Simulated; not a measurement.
# Atoms in CuSiO₃

CuSiO₃, orthorhombic, space group Pmma (No. 51); a = 8.345 Å, b = 2.827 Å and c = 4.689 Å. Cell and atoms were relaxed with PBEsol with D3(BJ) dispersion.

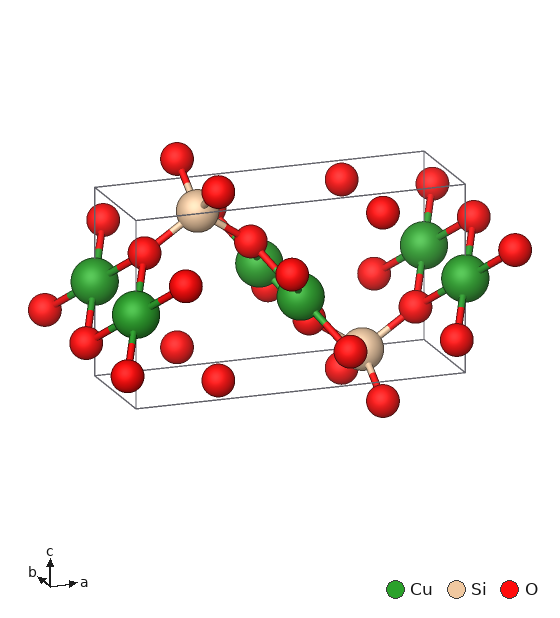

The frame is the conventional cell. Atoms beyond the cell are drawn where they complete the neighbours of those inside.

## Read from the plot

1. How many O atoms surround each Cu, and how are they arranged?
2. By how many O atoms is Si surrounded, and in which shape?

## Answers

1. Four O, in a flat square, 1.90 Å away.
2. Four O, at the corners of a tetrahedron, 1.62–1.67 Å away.

The run (cell relaxation, PBEsol+D3(BJ), spin-polarised, CuSiO3, 10 atoms, k-mesh 4×12×8, cutoff 420 eV) took 12 s on 1 × NVIDIA GB200 (shared by up to 2 runs) with 16 threads of Arm Neoverse V2, shared host.
